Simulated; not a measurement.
# Bi3.2O66.1Te30.6 (186 atoms): melt and quench

Aim: cool Bi3.2O66.1Te30.6 (186 atoms) from the melt with forces from DFT, and see what structure freezes in.

Calculated with an electronic-structure code; Kohn-Sham DFT, r2SCAN+D3(BJ), PAW (set soft_2), plane waves.

Measured values to set the calculation against. The density of a melt-quenched bismuth tellurite glass with 5 mol% Bi2O3 was measured by immersion in water (“Optical Properties of Bismuth Tellurite Based Glass”, 2012, PMC3344235): density 5.43 g/cm³; optical gap 2.4 eV (by optical absorption, Tauc plot (indirect)).

### Step 1. Starting point

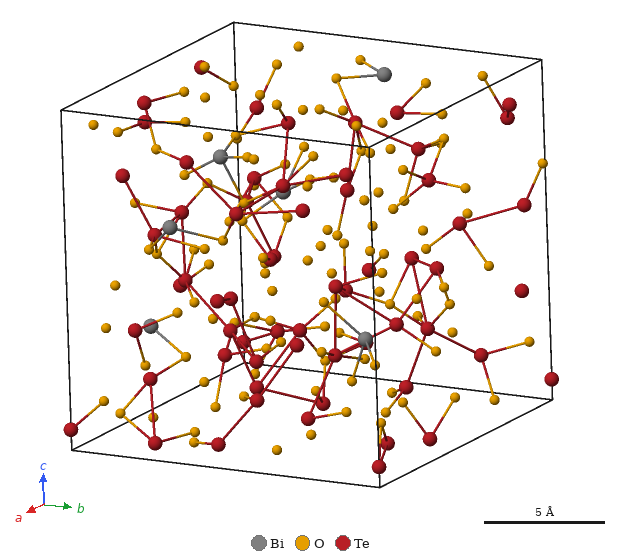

The starting structure, seen slightly off an axis (bismuth grey, oxygen orange, tellurium red). Bonds to atoms that aren't drawn are left out. Some periodic images of atoms are drawn too.

The cell holds 186 atoms: 6 Bi, 123 O and 57 Te. Its edges and angles: a = 14.751 Å, b = 14.751 Å, c = 14.751 Å, α = 90.0°, β = 90.0°, γ = 90.0°. 186 atoms (6 Bi, 123 O, 57 Te) packed at random in a cube at 5.43 g/cm³ and pushed apart as soft spheres, cations and anions kept from their own kind; a start for melting by ab initio MD, not an equilibrated structure. The starting density is a measured one.

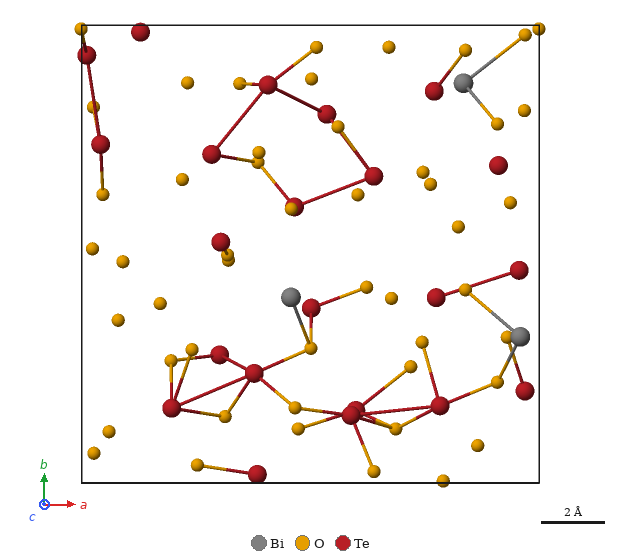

A slice 6 Å thick through the middle of the cell. Bonds to atoms that aren't drawn are left out.

What the set-up can't give: The Brillouin zone is sampled at Γ only, in a cell whose shortest periodic width is 15 Å. No spin–orbit coupling is included, so levels derived from the heavy atoms are approximate.

### Step 2. Single point at the start

The forces at the start show how far the geometry lies from a minimum of this functional.

input.yaml

```yaml
crystal:
  lattice:
    - [14.7506, 0.0, 0.0]
    - [0.0, 14.7506, 0.0]
    - [0.0, 0.0, 14.7506]
  atoms:
    - { symbol: Bi, position: [0.58758, 0.03464, 0.26219] }
    - { symbol: Bi, position: [0.73634, 0.36406, 0.83427] }
    - { symbol: Bi, position: [0.45749, 0.40563, 0.66401] }
    - { symbol: Bi, position: [0.1062, 0.54616, 0.93361] }
    - { symbol: Bi, position: [0.83442, 0.87354, 0.37946] }
    - { symbol: Bi, position: [0.95862, 0.31935, 0.67895] }
    - { symbol: O, position: [0.93691, 0.61242, 0.5712] }
    - { symbol: O, position: [0.0268, 0.42436, 0.94254] }
    - { symbol: O, position: [0.90872, 0.78444, 0.49784] }
    - { symbol: O, position: [0.83875, 0.42214, 0.62103] }
    - { symbol: O, position: [0.82312, 0.55976, 0.39667] }
    - { symbol: O, position: [0.20973, 0.44875, 0.93854] }
    - { symbol: O, position: [0.63878, 0.02496, 0.63706] }
    - { symbol: O, position: [0.60473, 0.15576, 0.18972] }
    - { symbol: O, position: [0.04396, 0.47227, 0.27132] }
    - { symbol: O, position: [0.16145, 0.12559, 0.02199] }
    - { symbol: O, position: [0.43987, 0.2502, 0.79943] }
    - { symbol: O, position: [0.45819, 0.59876, 0.53361] }
    - { symbol: O, position: [0.46647, 0.16435, 0.66586] }
    - { symbol: O, position: [0.89288, 0.72049, 0.09701] }
    - { symbol: O, position: [0.02078, 0.27792, 0.14212] }
    - { symbol: O, position: [0.99903, 0.99207, 0.69406] }
    - { symbol: O, position: [0.65099, 0.82624, 0.75879] }
    - { symbol: O, position: [0.90841, 0.22024, 0.59023] }
    - { symbol: O, position: [0.04644, 0.63035, 0.41527] }
    - { symbol: O, position: [0.59888, 0.33773, 0.85925] }
    - { symbol: O, position: [0.69767, 0.72607, 0.11395] }
    - { symbol: O, position: [0.9693, 0.97916, 0.34941] }
    - { symbol: O, position: [0.86047, 0.22651, 0.87372] }
    - { symbol: O, position: [0.04964, 0.70958, 0.17938] }
    - { symbol: O, position: [0.38739, 0.72225, 0.63072] }
    - { symbol: O, position: [0.47994, 0.66696, 0.20717] }
    [... 148 atom lines left out ...]
    - { symbol: Te, position: [0.77487, 0.4051, 0.43197] }
    - { symbol: Te, position: [0.97255, 0.59343, 0.20454] }
    - { symbol: Te, position: [0.62129, 0.65136, 0.2526] }
    - { symbol: Te, position: [0.50187, 0.38229, 0.47432] }
    - { symbol: Te, position: [0.91094, 0.69376, 0.3615] }
    - { symbol: Te, position: [0.31762, 0.24822, 0.85791] }
kpoints:
  mp_grid: { grid: [1, 1, 1] }
hamiltonian:
  xc: r2scan
  dispersion: d3bj
scf:
  occupations: { method: fermi_dirac, width: 0.155 }
output:
  forces: true
```

The run is started by

```bash
dft run input.yaml --threads 32 --pin off --max-ram 92160MiB --backend cuda --events-out ev --progress --plain --runs-dir out --max-vram 78GiB
```

The log of the run:

```text
Warning: the engine holds no damping parameters fitted to this dispersion correction and functional, so the run takes those fitted to r2scan beside the three-body term, which d3bj leaves out (hamiltonian.dispersion, under Limitations)
band count auto-derived: 1078 (N_el = 1740.0; filled up to band 870; 1056 by the electrons, moments and atoms)
Engine: dft, aarch64-unknown-linux-gnu
Pseudopotentials: kind: paw
Pseudopotential: Bi, paw, valence charge 15, recommended cutoff 500 eV (meta_gga), Bi.paw
Pseudopotential: O, paw, valence charge 6, recommended cutoff 500 eV (meta_gga), O.paw
Pseudopotential: Te, paw, valence charge 16, recommended cutoff 500 eV (meta_gga), Te.paw
[... 6 lines on functional and potentials left out ...]
device memory: the entry about to start is reckoned to put 11.9 GiB on a device that reports 177.6 GiB free (of which the cap on the GPU budget leaves the run 78.0 GiB)
GPU FFT provider: cuFFT
GPU libraries: cuBLAS 13.8.1, cuFFT 12.4.0, cuSOLVER 12.3.2
GPU matrix products: emulated (plane waves: as basis.precision tells), large ones in fixed point in workspaces of 1.00 GiB
Crystal: 186 atoms, lattice volume = 3209.439 Å³
Basis set: ecut = 500 eV, 81313 PW (Γ), exchange–correlation on 432×432×432 points (64 copies of the dense FFT grid, shifted against one another)
Bands: 1078, of which v1, the nominal top of the filled ones, is band 870 counted from 1 (869 counted from 0)
Symmetry: 1 space group operations
Space group: P1 (ITA 1), of the structure as read, at distance tolerance 1.5e-4 Å
k-points: 1
[... 10 lines on functional and potentials left out ...]
Initial density: superposition of atomic densities (neutral atoms: chi_scale 0, normalization atom), corrected by the library's trained network
Initial wavefunctions: pseudopotential atomic-orbital guess
GPU buffer pool allocated for 1259712 grid points (all kernels)
GPU transforms: local potential and band sums: pruned to the plane-wave sphere, on 108×108×108
Functional: x = r2scan, c = r2scan; τ floored in thin density (d = 2e-4 eV/Å³)
SCF iter   1: F=—  HF=-542731.751451 eV  |F-HF|=—  |Δ(HF+E_count)|=         —  Δρ=1.95e-2  dr2=2.63e1  dr2_τ=4.81e0  ethr=1.77e-3  ⟨swp⟩=6.0  Hψ=4343  notcnv=0  defer=23
preconditioner: auto → LDOS  [metal: Δε(μ)=0.013 eV  Ē_g=10.954 eV  σ=0.155 eV  W_gap=0.02  n_scr=798 (ndim 8)  ℏωp=21.8 eV  f_vac=0.093  D(μ)=114.19/eV (n_scr^D=894)  β→1.0]
SCF iter   2: F=—  HF=-542732.830544 eV  |F-HF|=—  |Δ(HF+E_count)|=    1.08e0  Δρ=9.73e-3  dr2=4.96e0  dr2_τ=8.93e-1  ethr=1.51e-3  ⟨swp⟩=2.0  Hψ=1332  notcnv=0  defer=62
SCF iter   3: F=—  HF=-542732.544881 eV  |F-HF|=—  |Δ(HF+E_count)|=   2.86e-1  Δρ=2.78e-3  dr2=4.00e-1  dr2_τ=2.73e-2  ethr=2.85e-4  ⟨swp⟩=2.0  Hψ=1901  notcnv=0  defer=62
SCF iter   4: F=—  HF=-542732.520692 eV  |F-HF|=—  |Δ(HF+E_count)|=   2.42e-2  Δρ=8.64e-4  dr2=3.55e-2  dr2_τ=2.69e-3  ethr=2.30e-5  ⟨swp⟩=2.0  Hψ=1706  notcnv=0  defer=62
SCF iter   5: F=—  HF=-542732.505982 eV  |F-HF|=—  |Δ(HF+E_count)|=   1.47e-2  Δρ=3.35e-4  dr2=5.31e-3  dr2_τ=5.12e-4  ethr=2.04e-6  ⟨swp⟩=2.0  Hψ=1777  notcnv=0  defer=62
SCF iter   6: F=—  HF=-542732.512542 eV  |F-HF|=—  |Δ(HF+E_count)|=   6.56e-3  Δρ=1.36e-4  dr2=8.46e-4  dr2_τ=4.55e-5  ethr=3.05e-7  ⟨swp⟩=2.0  Hψ=1610  notcnv=0  defer=62
SCF iter   7: F=—  HF=-542732.520818 eV  |F-HF|=—  |Δ(HF+E_count)|=   8.28e-3  Δρ=5.51e-5  dr2=1.36e-4  dr2_τ=9.14e-6  ethr=4.86e-8  ⟨swp⟩=2.0  Hψ=1358  notcnv=0  defer=62
SCF iter   8: F=—  HF=-542732.520810 eV  |F-HF|=—  |Δ(HF+E_count)|=   8.15e-6  Δρ=2.02e-5  dr2=1.79e-5  dr2_τ=9.12e-7  ethr=7.79e-9  ⟨swp⟩=2.0  Hψ=1932  notcnv=0  defer=62
SCF iter   9: F=—  HF=-542732.520810 eV  |F-HF|=—  |Δ(HF+E_count)|=   3.13e-7  Δρ=8.34e-6  dr2=3.22e-6  dr2_τ=1.72e-7  ethr=1.03e-9  ⟨swp⟩=2.0  Hψ=1112  notcnv=0  defer=62
SCF iter  10: F=-542732.520810 eV  HF=-542732.520810 eV  |F-HF|=3.10e-7  |Δ(HF+E_count)|=   6.50e-8  Δρ=2.98e-6  dr2=4.01e-7  dr2_τ=2.45e-8  ethr=5.75e-11  ⟨swp⟩=4.0  Hψ=2897  notcnv=0
SCF 1 converged in 10 iterations: F = -542732.520810 eV  dr2 = 4.01e-7
  greatest PAW one-centre occupation: 0.998 electrons in one spin orbital (limit 2), on the Te atom at site 137 (counted from 0), in its partial waves of l = 2
SCF converged after 10 iterations
Free energy (F): -542732.520810 eV
Harris-Foulkes:  -542732.520810 eV  (|F-HF|=3.10e-7)
Internal energy: -542722.769526 eV  (E = F + TS)
E sigma→0 (E₀):  -542727.645168 eV
Entropy (-TS):   -9.751284 eV (-52.426 meV/atom)
Fermi energy:    6.381785 eV
--- Per-component energies (eV) ---
  E_band       = -20807.993224
  E_kinetic    = 33143.297292
  E_local      = -143195.410657  (includes V_loc(G=0)·N_el)
  E_nonlocal   = -8461.744461
  E_hartree    = 72403.763976
  E_xc         = -16179.192011
  E_vxc        = -20016.677777  (∫ρ·V_xc dr)
  E_paw        = -350783.699419  (= ΣΔE_a)
  E_vpaw       = -28411.611550  (= ΣTr[D̂ρ^β])
  E_aug_tail   = 0.112667  (compensation charges beyond the density's cutoff)
  E_vtau       = 1326.500741  (kinetic-family band-sum trace: ∫τ·v_τ [+ j·A + Jᵃ·Aᵃ] dr)
  E_ewald      = -129649.647810
  E_disp       = -17.810416  (pairwise vdW)
  E_core_change = 17.561312  (= ΣΔE_core)
  E_smearing   = -9.751284  (= −TS)
  E_closure    = -0.000000  (closes the sum)
  Σ components = -542732.520810   (vs F -542732.520810, Δ=0.00e0)
--- Forces (eV/Å), atoms counted from 1 ---
[... 186 lines of forces left out ...]
  max |Σ_I F_I| component: 1.51e-4 eV/Å
```

It took 3.2 s on 1 × NVIDIA GB200 with 32 threads of Arm Neoverse V2, shared host; peak memory 1.9 GiB.

That memory is the host's; the program planned up to 11.9 GiB on the GPU. Forces of this run were stored rounded, and per-atom blocks of the log weren't kept.

Notices of the run: dispersion damping borrowed.

Read from the output:

* free energy: -542732.5208 eV
* free energy per atom: -2917.9168 eV/atom
* SCF cycles: 10
* r.m.s. force component: 1.77 eV/Å
* longest force: 6.804 eV/Å
* Fermi energy: 6.382 eV

The r.m.s. force component of 1.8 eV/Å sets the starting point.

Length of the force by element:

```
element  coordination  atoms  mean length of the force (eV/Å)  spread  least  most
     Bi           all      6                             4.65    1.66   1.86  6.76
      O           all    123                             2.27   0.913  0.231  4.34
     Te           all     57                             3.59    1.52  0.675  6.80
```

### Step 3. Melting at 1800 K

The random start is held at a high temperature, to make it forget its packing.

input.yaml: that of step 2 with these lines changed.

```diff
@@ -16 +16,8 @@
   forces: true
+md:
+  timestep: 2
+  n_steps: 100
+  ensemble: nvt_langevin
+  temperature: 1800
+  initial_velocities: maxwell_boltzmann
+  seed: 9529
```

The log of the run:

```text
Warning: md: disabling space-group detection — thermal motion breaks the input geometry's symmetry, so no spatial operation reduces the k-mesh or symmetrises the density; time reversal is kept, so that k and −k are solved as one point where they differ and the mesh holds both, and exact exchange and, on two spinor components, a DFT+U term hold to it where the run has them: [...]
[...]
Crystal: 186 atoms, lattice volume = 3209.439 Å³
Basis set: ecut = 500 eV, 81313 PW (Γ), exchange–correlation on 432×432×432 points (64 copies of the dense FFT grid, shifted against one another)
Bands: 1078, of which v1, the nominal top of the filled ones, is band 870 counted from 1 (869 counted from 0)
Symmetry: 1 space group operations
k-points: 1
[...]
SCF iter   1: F=—  HF=-542731.751457 eV  |F-HF|=—  |Δ(HF+E_count)|=         —  Δρ=1.95e-2  dr2=2.63e1  dr2_τ=4.81e0  ethr=1.77e-3  ⟨swp⟩=6.0  Hψ=4343  notcnv=0  defer=23
[...]
SCF iter   2: F=—  HF=-542732.830542 eV  |F-HF|=—  |Δ(HF+E_count)|=    1.08e0  Δρ=9.73e-3  dr2=4.96e0  dr2_τ=8.93e-1  ethr=1.51e-3  ⟨swp⟩=2.0  Hψ=1332  notcnv=0  defer=62
[...]
SCF iter  11: F=-542732.520810 eV  HF=-542732.520810 eV  |F-HF|=5.63e-8  |Δ(HF+E_count)|=   9.66e-9  Δρ=1.24e-6  dr2=7.13e-8  dr2_τ=5.05e-9  ethr=5.75e-12  ⟨swp⟩=4.0  Hψ=3009  notcnv=0
SCF 1 converged in 11 iterations: F = -542732.520810 eV  dr2 = 7.13e-8
[...]
md step     0: t =     0.00 fs  T =  1790.3 K  F+E_penalty+E_count = -542732.52081016 eV  E_kin = 43.043580 eV  (11 SCF iters)
[... from here on, the SCF cycles and remarks between the steps are left out ...]
md step     4: t =     8.00 fs  T =  2293.3 K  F+E_penalty+E_count = -542745.20165268 eV  E_kin = 55.135942 eV  (12 SCF iters)
md step    12: t =    24.00 fs  T =  3902.1 K  F+E_penalty+E_count = -542793.35224975 eV  E_kin = 93.816883 eV  (11 SCF iters, 3 dispersion substeps)
md step    20: t =    40.00 fs  T =  3954.3 K  F+E_penalty+E_count = -542813.60824109 eV  E_kin = 95.070193 eV  (18 SCF iters, 3 dispersion substeps)
md step    28: t =    56.00 fs  T =  4210.4 K  F+E_penalty+E_count = -542834.66386472 eV  E_kin = 101.227710 eV  (14 SCF iters, 3 dispersion substeps)
md step    36: t =    72.00 fs  T =  3784.0 K  F+E_penalty+E_count = -542840.26901456 eV  E_kin = 90.976260 eV  (13 SCF iters, 3 dispersion substeps)
md step    44: t =    88.00 fs  T =  3665.0 K  F+E_penalty+E_count = -542855.49356611 eV  E_kin = 88.116082 eV  (14 SCF iters, 3 dispersion substeps)
md step    52: t =   104.00 fs  T =  3129.6 K  F+E_penalty+E_count = -542858.44992954 eV  E_kin = 75.242025 eV  (13 SCF iters, 3 dispersion substeps)
md step    60: t =   120.00 fs  T =  3068.3 K  F+E_penalty+E_count = -542869.08935233 eV  E_kin = 73.768193 eV  (20 SCF iters, 3 dispersion substeps)
md step    68: t =   136.00 fs  T =  3040.1 K  F+E_penalty+E_count = -542871.86633911 eV  E_kin = 73.090324 eV  (12 SCF iters, 3 dispersion substeps)
md step    70: t =   140.00 fs  T =  3166.5 K  F+E_penalty+E_count = -542874.57669395 eV  E_kin = 76.130953 eV  (17 SCF iters, 3 dispersion substeps)
md step    72: t =   144.00 fs  T =  2942.9 K  F+E_penalty+E_count = -542872.80086109 eV  E_kin = 70.754384 eV  (15 SCF iters, 3 dispersion substeps)
md step    74: t =   148.00 fs  T =  2797.1 K  F+E_penalty+E_count = -542872.59946161 eV  E_kin = 67.249063 eV  (18 SCF iters, 3 dispersion substeps)
md step    76: t =   152.00 fs  T =  2712.8 K  F+E_penalty+E_count = -542870.82373103 eV  E_kin = 65.223152 eV  (13 SCF iters, 3 dispersion substeps)
md step    78: t =   156.00 fs  T =  2709.1 K  F+E_penalty+E_count = -542870.95951649 eV  E_kin = 65.134199 eV  (13 SCF iters, 3 dispersion substeps)
md step    80: t =   160.00 fs  T =  2681.5 K  F+E_penalty+E_count = -542873.68483709 eV  E_kin = 64.470591 eV  (16 SCF iters, 3 dispersion substeps)
md step    82: t =   164.00 fs  T =  2756.1 K  F+E_penalty+E_count = -542877.35452927 eV  E_kin = 66.262104 eV  (14 SCF iters, 3 dispersion substeps)
md step    84: t =   168.00 fs  T =  2728.6 K  F+E_penalty+E_count = -542879.96003088 eV  E_kin = 65.600939 eV  (17 SCF iters, 3 dispersion substeps)
md step    86: t =   172.00 fs  T =  2561.1 K  F+E_penalty+E_count = -542879.83371889 eV  E_kin = 61.574055 eV  (18 SCF iters, 3 dispersion substeps)
md step    88: t =   176.00 fs  T =  2623.4 K  F+E_penalty+E_count = -542882.26510652 eV  E_kin = 63.071686 eV  (16 SCF iters, 3 dispersion substeps)
md step    90: t =   180.00 fs  T =  2568.2 K  F+E_penalty+E_count = -542884.48483233 eV  E_kin = 61.745495 eV  (20 SCF iters, 3 dispersion substeps)
md step    92: t =   184.00 fs  T =  2579.2 K  F+E_penalty+E_count = -542885.78286549 eV  E_kin = 62.011067 eV  (14 SCF iters, 3 dispersion substeps)
md step    94: t =   188.00 fs  T =  2561.0 K  F+E_penalty+E_count = -542886.00088534 eV  E_kin = 61.572487 eV  (15 SCF iters, 3 dispersion substeps)
md step    96: t =   192.00 fs  T =  2549.2 K  F+E_penalty+E_count = -542886.78212314 eV  E_kin = 61.289069 eV  (14 SCF iters, 3 dispersion substeps)
md step    98: t =   196.00 fs  T =  2495.6 K  F+E_penalty+E_count = -542886.99981635 eV  E_kin = 60.000649 eV  (16 SCF iters, 3 dispersion substeps)
md step    99: t =   198.00 fs  T =  2428.0 K  F+E_penalty+E_count = -542886.54211177 eV  E_kin = 58.375896 eV  (17 SCF iters, 3 dispersion substeps)
md step   100: t =   200.00 fs  T =  2405.0 K  F+E_penalty+E_count = -542886.14847996 eV  E_kin = 57.821508 eV  (20 SCF iters, 3 dispersion substeps)
SCF converged after 20 iterations
the last check of whether an eigenvalue changes by more than its tolerance under the output density was not made (final_scf_spared)
Free energy (F): -542886.148480 eV
[...]
Internal energy: -542883.600047 eV  (E = F + TS)
E sigma→0 (E₀):  -542884.874263 eV
Entropy (-TS):   -2.548433 eV (-13.701 meV/atom)
Fermi energy:    6.985694 eV
[...]
--- Forces (eV/Å), atoms counted from 1 ---
[... 186 lines of forces left out ...]
  max |Σ_I F_I| component: 3.32e-4 eV/Å
--- MD trajectory: 100 steps, t = 0.0 → 200.0 fs ---
  final state: T = 2405.0 K   F+E_penalty+E_count = -542886.14847996 eV   E_kin = 57.821508 eV
```

Run time: 4.7 min. Hardware: 1 × NVIDIA GB200 with 32 threads; peak memory 2.3 GiB; 10 min of CPU time.

That memory is the host's.

The program notes that it switched symmetry off.

The trajectory, sampled:

| time (fs) | T (K) | potential (meV/atom) |
| --- | --- | --- |
| 0.0 | 1790 | 0.0 |
| 12.0 | 2663 | -129.1 |
| 28.0 | 4136 | -370.3 |
| 40.0 | 3954 | -436.0 |
| 56.0 | 4210 | -549.2 |
| 66.0 | 3958 | -567.5 |
| 76.0 | 3903 | -613.9 |
| 92.0 | 3636 | -670.4 |
| 104.0 | 3130 | -677.0 |
| 120.0 | 3068 | -734.2 |
| 132.0 | 3097 | -734.2 |
| 144.0 | 2943 | -754.2 |
| 160.0 | 2682 | -758.9 |
| 172.0 | 2561 | -792.0 |
| 188.0 | 2561 | -825.2 |
| 200.0 | 2405 | -826.0 |

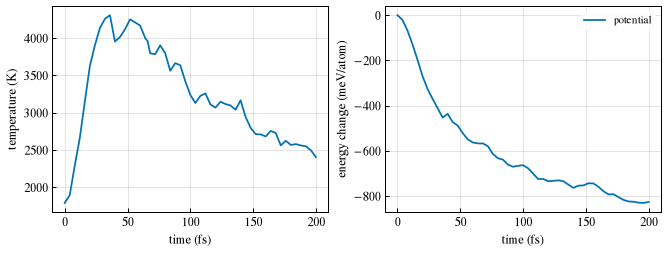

Temperature and energies against time.

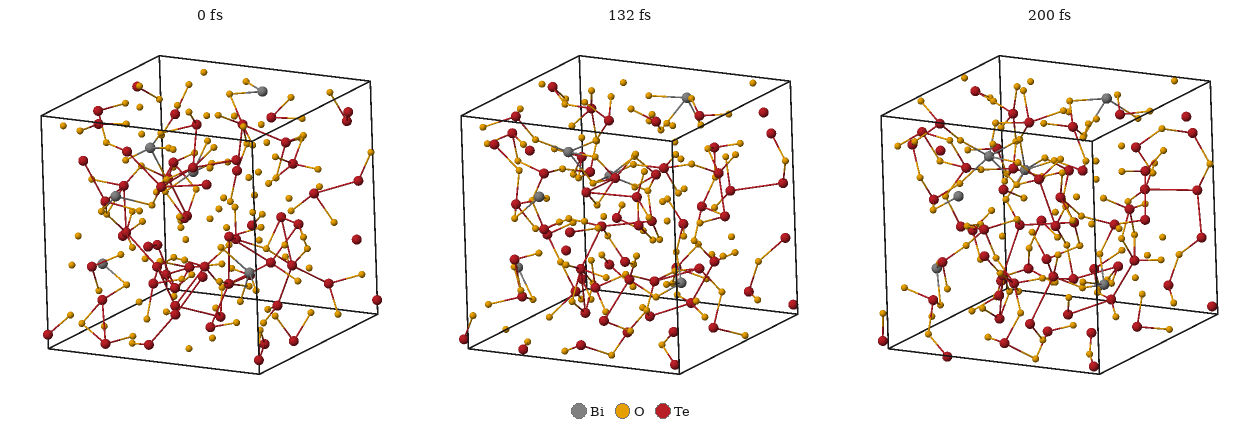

3 frames of the run. Bonds to atoms that aren't drawn are left out.

Mean square displacement from the first frame to the last: Bi 0.65 Å², O 2.7 Å², Te 1.0 Å².

The mean square displacement by time lag:

```csv
time lag (fs),Bi (Å²),O (Å²),Te (Å²)
2.0,1.3e-4,0.00204,2.6e-4
14.0,0.00647,0.0908,0.0124
22.0,0.0158,0.199,0.0297
34.0,0.0368,0.383,0.0676
46.0,0.0657,0.568,0.118
54.0,0.0888,0.693,0.156
66.0,0.128,0.881,0.221
78.0,0.174,1.06,0.291
86.0,0.206,1.17,0.340
100.0,0.269,1.36,0.429
```

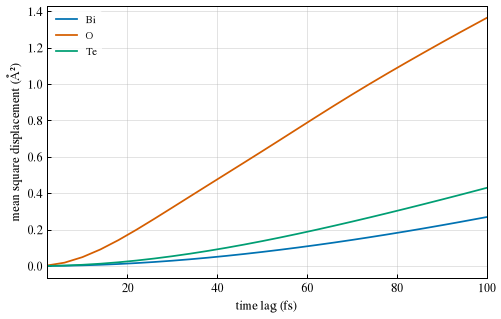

Mean square displacement against time lag.

Over the second half of 200 fs the temperature averages 2857 K, falling from about 3172 to 2526 K (means over the first and last quarter of that half). From first frame to last O has the largest mean square displacement, 2.7 Å² at the end; the farthest move is 3.88 Å. By the end of the lags followed (0.10 ps), the least mobile element has a mean square displacement of 0.27 Å², too little over such short lags to show that the memory of the start is lost. The mean temperature of 2857 K lies well off the 1800 K of the input, so the thermostat hasn't yet brought the run to equilibrium. The run spans 0.20 ps, too short for its means to be equilibrium values.

(Part 1 of 6 ends here.)

[Logs are printed without paths, hosts, clocks, repeated set-up lines and the standing remarks that a program may print on its own settings, such as how far it seeks lower states.]

[Hosts, paths, dates, database ids (printed as entryN), source tags and the programs' standing remarks are cut or masked in the printed files.]
